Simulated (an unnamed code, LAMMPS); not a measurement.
# Amorphous TiO2 at 3.34 g/cm^3 (84 atoms): geometry optimisation

Aim: bring amorphous TiO2 at 3.34 g/cm^3 (84 atoms) to a nearby minimum of the energy and see what moves.

Method: Kohn-Sham DFT, PBE, PAW (set soft_2), plane waves, in the unnamed code.

## (1) The structure

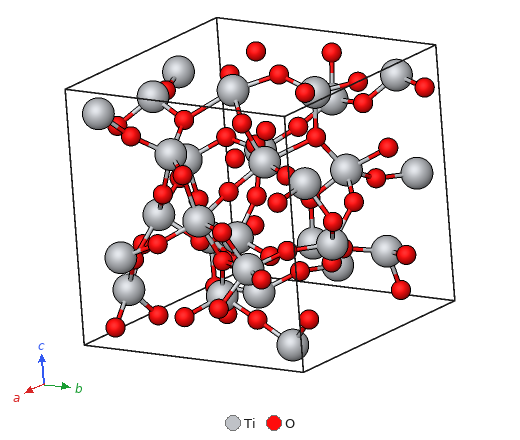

Start, viewed slightly off an axis; titanium light grey, oxygen red. Bonds to atoms that aren't drawn are left out.

The cell holds 84 atoms: 28 Ti and 56 O. Its edges and angles: a = 10.363 Å, b = 10.363 Å, c = 10.363 Å, α = 90.0°, β = 90.0°, γ = 90.0°. 84 atoms (28 Ti, 56 O) placed at random at 3.34 g/cm³, melted at 5000 K for 10 ps at fixed volume with the Morse and Coulomb pair potential with partial charges (Pedone, Malavasi, Menziani, Cormack and Segre, J. Phys. Chem. B 110, 11780 (2006)). Quenched from 5000 K to 300 K at 50 K/ps and fixed volume, held 5 ps, then minimised at fixed cell. The density is one point of a scan and needn't be that of the real material.

Limits known from the start: The quench rate of 50 K/ps is orders of magnitude faster than experiment, which tends to freeze in extra defects. The network of bonds at the start is that of the classical potential that made the cell. Only the Γ point is sampled in the main run, in a cell whose shortest periodic width is 10 Å.

## (2) The classical run that made the cell

A classical potential makes the cell.

This step: classical MD, Morse and Coulomb pair potential with partial charges (Pedone, Malavasi, Menziani, Cormack and Segre, J. Phys. Chem. B 110, 11780 (2006)) (LAMMPS 22 Jul 2025 - Update 4).

File in.lmp:

```
# melt-quench of Ti28O56
units metal
atom_style charge
boundary p p p
region box block 0 10.3626 0 10.3626 0 10.3626
create_box 2 box
mass 1 47.8670   # Ti
mass 2 15.9990   # O
create_atoms 1 random 28 34533 NULL overlap 1.5 maxtry 2000
create_atoms 2 random 56 34540 NULL overlap 1.5 maxtry 2000
pair_style hybrid/overlay pedone 5.5 coul/long 8.0
pair_coeff * * coul/long
pair_coeff 1 2 pedone 0.024235 2.254703 2.708943 1   # Ti-O
pair_coeff 2 2 pedone 0.042395 1.379316 3.618701 22   # O-O
set type 1 charge 2.4
set type 2 charge -1.2
kspace_style pppm 1.0e-4
neigh_modify delay 0 every 1 check yes
thermo_style custom step time temp pe press density
thermo_modify norm yes
timestep 0.002
thermo 100
min_style cg
minimize 1e-4 1e-4 200 2000
reset_timestep 0
velocity all create 5000 34534 mom yes dist gaussian
fix lim all nve/limit 0.05
fix lan all langevin 5000 5000 0.2 34535 zero yes
thermo 500
run 1000 post no
unfix lim
unfix lan
thermo 833
fix md all nvt temp 5000 5000 0.2
run 5000 post no
unfix md
thermo 4700
fix md all nvt temp 5000 300 0.2
run 47000 post no
unfix md
thermo 1250
fix md all nvt temp 300 300 0.2
run 2500 post no
unfix md
thermo 100
min_style cg
minimize 0 1e-3 2000 20000
write_dump all custom glass.dump id type xs ys zs modify sort id
```

Command:

```
> lmp -in in.lmp -log none -nocite
```

Numbers of over 12 decimals in the logs are rounded to 6 here.

What it wrote:

```text
LAMMPS (22 Jul 2025 - Update 4)
Created orthogonal box = (0 0 0) to (10.3626 10.3626 10.3626)
Created 28 atoms
Created 56 atoms
PPPM initialization ...
  G vector (1/distance) = 0.38704006
  grid = 12 12 12
  estimated relative force accuracy = 5.4276977e-05
   Step          Time           Temp          PotEng         Press         Density
         0   0              0             -1.4872716      808435.78      3.337009
        76   0.152          0             -15.37899       35933.756      3.337009
Minimization stats:
  Stopping criterion = energy tolerance
  Energy initial, next-to-last, final =
     -1.48727160354398  -15.3780033363857  -15.3789898228627
  Force two-norm initial, final = 301.80258 2.1108171
  Iterations, force evaluations = 76 97
   Step          Time           Temp          PotEng         Press         Density
[... 12 lines left out ...]
[... 1 line left out ...]
   Step          Time           Temp          PotEng         Press         Density
[... 12 lines left out ...]
   Step          Time           Temp          PotEng         Press         Density
[... 2 lines left out ...]
     55000   110            315.55491     -15.446689      34499.458      3.337009
     55500   111            292.43514     -15.448711      38912.31       3.337009
   Step          Time           Temp          PotEng         Press         Density
     55500   111            292.43514     -15.448711      38912.31       3.337009
     55517   111.034        292.43514     -15.488764      35482.725      3.337009
Minimization stats:
  Stopping criterion = linesearch alpha is zero
  Energy initial, next-to-last, final =
     -15.4487105842445  -15.4887642722027  -15.4887642722027
  Force two-norm initial, final = 12.281818 0.25694106
  Iterations, force evaluations = 17 65
```

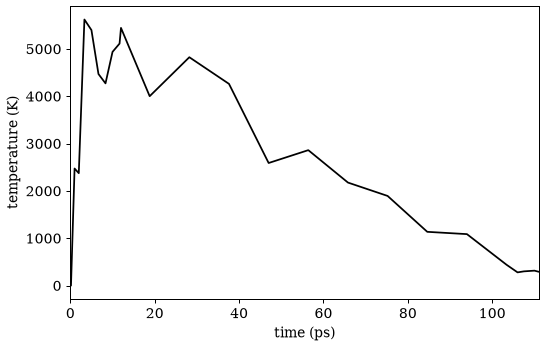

Temperature, plotted against time.

## (3) Single point at the start

A single point comes first, to see the forces before anything moves.

File input.yaml:

```yaml
crystal:
  lattice:
    - [10.3626, 0.0, 0.0]
    - [0.0, 10.3626, 0.0]
    - [0.0, 0.0, 10.3626]
  atoms:
    - { symbol: Ti, position: [0.33803, 0.78988, 0.58324] }
    - { symbol: Ti, position: [0.76353, 0.05418, 0.15627] }
    - { symbol: Ti, position: [0.72997, 0.76565, 0.0063] }
    - { symbol: Ti, position: [0.03282, 0.89295, 0.49608] }
    - { symbol: Ti, position: [0.26083, 0.28972, 0.03103] }
    - { symbol: Ti, position: [0.25995, 0.08523, 0.22253] }
    - { symbol: Ti, position: [0.8611, 0.68045, 0.32978] }
    - { symbol: Ti, position: [0.58711, 0.87881, 0.37268] }
    - { symbol: Ti, position: [0.78292, 0.30746, 0.71693] }
    - { symbol: Ti, position: [0.39234, 0.65085, 0.29736] }
    - { symbol: Ti, position: [0.36999, 0.07881, 0.55617] }
    - { symbol: Ti, position: [0.99464, 0.14054, 0.91787] }
    - { symbol: Ti, position: [0.57913, 0.58968, 0.65991] }
    - { symbol: Ti, position: [0.31168, 0.38204, 0.60991] }
    - { symbol: Ti, position: [0.67436, 0.15351, 0.43492] }
    - { symbol: Ti, position: [0.44926, 0.34496, 0.30269] }
    - { symbol: Ti, position: [0.99452, 0.19469, 0.36075] }
    - { symbol: Ti, position: [0.72348, 0.45301, 0.16299] }
    - { symbol: Ti, position: [0.10515, 0.78064, 0.19957] }
    - { symbol: Ti, position: [0.52287, 0.42827, 0.90784] }
    - { symbol: Ti, position: [0.42052, 0.73025, 0.90297] }
    - { symbol: Ti, position: [0.75104, 0.89255, 0.65666] }
    - { symbol: Ti, position: [0.8457, 0.45799, 0.49045] }
    - { symbol: Ti, position: [0.01994, 0.48734, 0.08935] }
    - { symbol: Ti, position: [0.02009, 0.82315, 0.8686] }
    - { symbol: Ti, position: [0.03941, 0.5324, 0.74942] }
    - { symbol: Ti, position: [0.27779, 0.00672, 0.8663] }
    - { symbol: Ti, position: [0.59886, 0.11258, 0.87045] }
    - { symbol: O, position: [0.0533, 0.79421, 0.03506] }
    - { symbol: O, position: [0.48063, 0.79356, 0.26244] }
    - { symbol: O, position: [0.0792, 0.70258, 0.76287] }
    - { symbol: O, position: [0.57122, 0.79408, 0.95073] }
    - { symbol: O, position: [0.88613, 0.20482, 0.80593] }
    - { symbol: O, position: [0.88131, 0.38627, 0.11724] }
    - { symbol: O, position: [0.29633, 0.84267, 0.92196] }
    - { symbol: O, position: [0.98371, 0.62011, 0.20374] }
    - { symbol: O, position: [0.84628, 0.7995, 0.8797] }
    - { symbol: O, position: [0.00541, 0.52231, 0.92044] }
    - { symbol: O, position: [0.9098, 0.08515, 0.05279] }
    - { symbol: O, position: [0.97014, 0.35127, 0.42368] }
    - { symbol: O, position: [0.34829, 0.37493, 0.43934] }
    - { symbol: O, position: [0.11829, 0.25549, 0.92836] }
    - { symbol: O, position: [0.47656, 0.50912, 0.25537] }
    - { symbol: O, position: [0.52606, 0.15476, 0.53683] }
    - { symbol: O, position: [0.61131, 0.38854, 0.05383] }
    - { symbol: O, position: [0.18239, 0.81135, 0.50966] }
    - { symbol: O, position: [0.69208, 0.00551, 0.77137] }
    - { symbol: O, position: [0.36142, 0.25083, 0.18678] }
    - { symbol: O, position: [0.17718, 0.42492, 0.10372] }
    - { symbol: O, position: [0.23706, 0.67516, 0.23658] }
    - { symbol: O, position: [0.92245, 0.88268, 0.62899] }
    - { symbol: O, position: [0.83612, 0.14033, 0.30341] }
    - { symbol: O, position: [0.41648, 0.71765, 0.72539] }
    - { symbol: O, position: [0.18956, 0.92874, 0.22452] }
    - { symbol: O, position: [0.44124, 0.05977, 0.84562] }
    - { symbol: O, position: [0.26445, 0.09206, 0.03251] }
    - { symbol: O, position: [0.77166, 0.87941, 0.1299] }
    - { symbol: O, position: [0.29032, 0.21321, 0.63697] }
    - { symbol: O, position: [0.77301, 0.25004, 0.55223] }
    - { symbol: O, position: [0.6869, 0.49172, 0.56393] }
    - { symbol: O, position: [0.46063, 0.90134, 0.50419] }
    - { symbol: O, position: [0.90069, 0.43995, 0.68332] }
    - { symbol: O, position: [0.39893, 0.65872, 0.47386] }
    - { symbol: O, position: [0.7798, 0.50749, 0.32131] }
    - { symbol: O, position: [0.29356, 0.95767, 0.67574] }
    - { symbol: O, position: [0.63662, 0.27508, 0.80785] }
    - { symbol: O, position: [0.97848, 0.8237, 0.33834] }
    - { symbol: O, position: [0.73787, 0.61685, 0.09182] }
    - { symbol: O, position: [0.65322, 0.10138, 0.0302] }
    - { symbol: O, position: [0.92252, 0.61744, 0.48457] }
    - { symbol: O, position: [0.44982, 0.46093, 0.67878] }
    - { symbol: O, position: [0.6102, 0.289, 0.32872] }
    - { symbol: O, position: [0.11416, 0.18504, 0.23998] }
    - { symbol: O, position: [0.7143, 0.76091, 0.36942] }
    - { symbol: O, position: [0.71536, 0.98189, 0.50666] }
    - { symbol: O, position: [0.38747, 0.32046, 0.92073] }
    - { symbol: O, position: [0.63514, 0.53882, 0.82205] }
    - { symbol: O, position: [0.1751, 0.46483, 0.67175] }
    - { symbol: O, position: [0.08261, 0.99393, 0.85589] }
    - { symbol: O, position: [0.41955, 0.57092, 0.95595] }
    - { symbol: O, position: [0.66249, 0.74564, 0.6473] }
    - { symbol: O, position: [0.61981, 0.03008, 0.29119] }
    - { symbol: O, position: [0.03605, 0.06307, 0.46617] }
    - { symbol: O, position: [0.32089, 0.08606, 0.38748] }
kpoints:
  mp_grid: { grid: [1, 1, 1] }
hamiltonian:
  xc: pbe
scf:
  occupations: { method: fermi_dirac, width: 0.025 }
output:
  forces: true
```

Command:

```
> dft run input.yaml --threads 4 --pin off --max-ram 8192MiB --backend cpu --events-out ev --progress --plain --runs-dir out
```

What it wrote:

```text
Engine: dft, aarch64-unknown-linux-gnu
Pseudopotentials: kind: paw
Pseudopotential: Ti, paw, valence charge 12, recommended cutoff 420 eV (normal), Ti.paw
Pseudopotential: O, paw, valence charge 6, recommended cutoff 420 eV (normal), O.paw
[... 5 lines on functional and potentials left out ...]
Crystal: 84 atoms, lattice volume = 1112.772 Å³
Basis set: ecut = 420 eV, 21823 PW (Γ), exchange–correlation on 144×144×144 points (8 copies of the dense FFT grid, shifted against one another)
Bands: 420, of which v1, the nominal top of the filled ones, is band 336 counted from 1 (335 counted from 0)
Symmetry: 1 space group operations
Space group: P1 (ITA 1), of the structure as read, at distance tolerance 1.0e-4 Å
k-points: 1
[... 5 lines on functional and potentials left out ...]
Initial density: superposition of atomic densities (neutral atoms: chi_scale 0, normalization atom), corrected by the library's trained network
Initial wavefunctions: pseudopotential atomic-orbital guess
Functional: x = pbe(κ = 0.804, μ = 0.219515), c = pbe(β = 0.066725)
SCF iter   1: F=—  HF=-101871.881662 eV  |F-HF|=—  |Δ(HF+E_count)|=         —  Δρ=4.32e-3  dr2=1.99e-1  ethr=1.77e-3  ⟨swp⟩=4.0  Hψ=1535  notcnv=0  defer=42
preconditioner: auto → Resta (q_TF=auto, 2.508 Å⁻¹)  ε∞=6.6  [insulator: Δε(μ)=2.747 eV  Ē_g=9.991 eV  σ=0.025 eV  W_gap=1.00  n_scr=304 (ndim 8)  ℏωp=23.6 eV  f_vac=0.139  D(μ)=0.00/eV (n_scr^D=0)  ε∞_Penn≈6.6]
SCF iter   2: F=—  HF=-101871.865586 eV  |F-HF|=—  |Δ(HF+E_count)|=   1.61e-2  Δρ=2.19e-3  dr2=3.43e-2  ethr=2.97e-5  ⟨swp⟩=2.0  Hψ=557  notcnv=0  defer=78
SCF iter   3: F=—  HF=-101871.867876 eV  |F-HF|=—  |Δ(HF+E_count)|=   2.29e-3  Δρ=1.09e-3  dr2=1.32e-2  ethr=5.11e-6  ⟨swp⟩=2.0  Hψ=518  notcnv=0  defer=47
automatic band count: iteration 3 solves 389 bands in place of 420: the levels show a gap, and the empty bands left out lie too high to hold charge; the band table lists the bands solved (type scf.n_extra_bands for more)
SCF iter   4: F=—  HF=-101871.869393 eV  |F-HF|=—  |Δ(HF+E_count)|=   1.52e-3  Δρ=4.12e-4  dr2=2.70e-3  ethr=1.96e-6  ⟨swp⟩=2.0  Hψ=515  notcnv=0  defer=47
SCF iter   5: F=—  HF=-101871.869451 eV  |F-HF|=—  |Δ(HF+E_count)|=   5.80e-5  Δρ=2.04e-4  dr2=5.79e-4  ethr=4.01e-7  ⟨swp⟩=2.0  Hψ=512  notcnv=0  defer=47
SCF iter   6: F=—  HF=-101871.869587 eV  |F-HF|=—  |Δ(HF+E_count)|=   1.36e-4  Δρ=1.23e-4  dr2=2.01e-4  ethr=8.62e-8  ⟨swp⟩=2.0  Hψ=513  notcnv=0  defer=47
SCF iter   7: F=—  HF=-101871.869654 eV  |F-HF|=—  |Δ(HF+E_count)|=   6.70e-5  Δρ=4.70e-5  dr2=2.92e-5  ethr=2.99e-8  ⟨swp⟩=2.0  Hψ=657  notcnv=0  defer=47
SCF iter   8: F=—  HF=-101871.871767 eV  |F-HF|=—  |Δ(HF+E_count)|=   2.11e-3  Δρ=2.68e-5  dr2=9.53e-6  ethr=4.35e-9  ⟨swp⟩=2.0  Hψ=725  notcnv=0  defer=47
SCF iter   9: F=—  HF=-101871.871771 eV  |F-HF|=—  |Δ(HF+E_count)|=   3.48e-6  Δρ=1.19e-5  dr2=2.02e-6  ethr=1.42e-9  ⟨swp⟩=2.0  Hψ=526  notcnv=0  defer=47
SCF iter  10: F=—  HF=-101871.871772 eV  |F-HF|=—  |Δ(HF+E_count)|=   7.64e-7  Δρ=6.14e-6  dr2=5.57e-7  ethr=3.01e-10  ⟨swp⟩=2.0  Hψ=526  notcnv=0  defer=47
SCF iter  11: F=—  HF=-101871.871772 eV  |F-HF|=—  |Δ(HF+E_count)|=   1.65e-7  Δρ=3.04e-6  dr2=1.35e-7  ethr=8.30e-11  ⟨swp⟩=2.0  Hψ=552  notcnv=0  defer=47
SCF iter  12: F=-101871.871772 eV  HF=-101871.871772 eV  |F-HF|=7.49e-9  |Δ(HF+E_count)|=   7.32e-8  Δρ=1.86e-6  dr2=5.21e-8  ethr=1.49e-11  ⟨swp⟩=4.0  Hψ=1065  notcnv=0
SCF 1 converged in 12 iterations: F = -101871.871772 eV  dr2 = 5.21e-8
  greatest PAW one-centre occupation: 0.999 electrons in one spin orbital (limit 2), on the Ti atom at site 14 (counted from 0), in its partial waves of l = 0
SCF converged after 12 iterations
Free energy (F): -101871.871772 eV
Harris-Foulkes:  -101871.871772 eV  (|F-HF|=7.49e-9)
Internal energy: -101871.871772 eV  (E = F + TS)
E sigma→0 (E₀):  -101871.871772 eV
Fermi energy:    6.752538 eV
--- Per-component energies (eV) ---
  E_band       = -7544.313072
  E_kinetic    = 17516.778428
  E_local      = -59098.082034  (includes V_loc(G=0)·N_el)
  E_nonlocal   = 2790.957382
  E_hartree    = 23342.056016
  E_xc         = -6890.581144
  E_vxc        = -8722.844456  (∫ρ·V_xc dr)
  E_paw        = -38143.536847  (= ΣΔE_a)
  E_vpaw       = -6715.378798  (= ΣTr[D̂ρ^β])
  E_aug_tail   = 0.140185  (compensation charges beyond the density's cutoff)
  E_ewald      = -41389.603757
  E_smearing   = -0.000000  (= −TS)
  E_closure    = -0.000000  (closes the sum)
  Σ components = -101871.871772   (vs F -101871.871772, Δ=0.00e0)
--- Forces (eV/Å), atoms counted from 1 ---
  atom   1  Ti     1.49064031     0.88959923    -0.54379950
  atom   2  Ti     0.17759253    -0.93766821    -0.41431756
  atom   3  Ti     0.31579850     0.08595110     0.21891454
  atom   4  Ti    -0.44604477     0.37527018    -0.51729222
  atom   5  Ti     0.26177702    -0.90383433     0.08712556
  atom   6  Ti    -0.40845263     0.66916557     0.59178570
  atom   7  Ti    -0.19712120    -0.78299208     0.53657409
  atom   8  Ti    -0.22731521     0.62442454     0.80539484
  atom   9  Ti    -0.01435314     0.20801104    -0.72316297
  atom  10  Ti     0.66681749     0.90362601     1.69411754
  atom  11  Ti     0.42658572    -0.39191222    -0.73205805
  atom  12  Ti     0.76686125    -0.98747102     0.43409734
  atom  13  Ti     0.17581968    -0.76402389     0.65534977
  atom  14  Ti     1.63395122    -0.53783956    -0.60455416
[...]
atom  83  O      0.58667700     0.02716898     0.80527023
  atom  84  O     -0.04676372     0.03053692     0.10562736
  max |Σ_I F_I| component: 3.46e-5 eV/Å
```

Wall time 16 s (4 threads of Arm Neoverse V1, shared host); peak memory 1.5 GiB; 61 s of CPU time.

Numbers from this run:

| Item | Value |
| --- | --- |
| free energy | -101871.8718 eV |
| free energy per atom | -1212.7604 eV/atom |
| SCF cycles | 12 |
| r.m.s. force component | 0.6572 eV/Å |
| longest force | 2.856 eV/Å |
| Fermi energy | 6.753 eV |

The r.m.s. force component of 0.66 eV/Å sets the starting point.

Neighbours are counted within 2.64 Å (O-Ti).

Length of the force by element and coordination:

```tsv
element	coordination	atoms	mean length of the force (eV/Å)	spread	least	most
O	all	56	0.979	0.490	0.119	2.86
O	2	40	1.06	0.512	0.119	2.86
O	3	16	0.771	0.355	0.242	1.60
Ti	all	28	1.15	0.421	0.394	2.15
Ti	4	15	1.18	0.506	0.394	2.15
Ti	5	10	1.05	0.275	0.693	1.82
Ti	6	3	1.33	0.222	1.03	1.56
```

[end of part 1 of 4]

[Logs are printed without paths, hosts, clocks, repeated set-up lines and the standing remarks that a program may print on its own settings, such as how far it seeks lower states.]

[Hosts, paths, dates, database ids (printed as entryN), source tags and the programs' standing remarks are cut or masked in the printed files.]
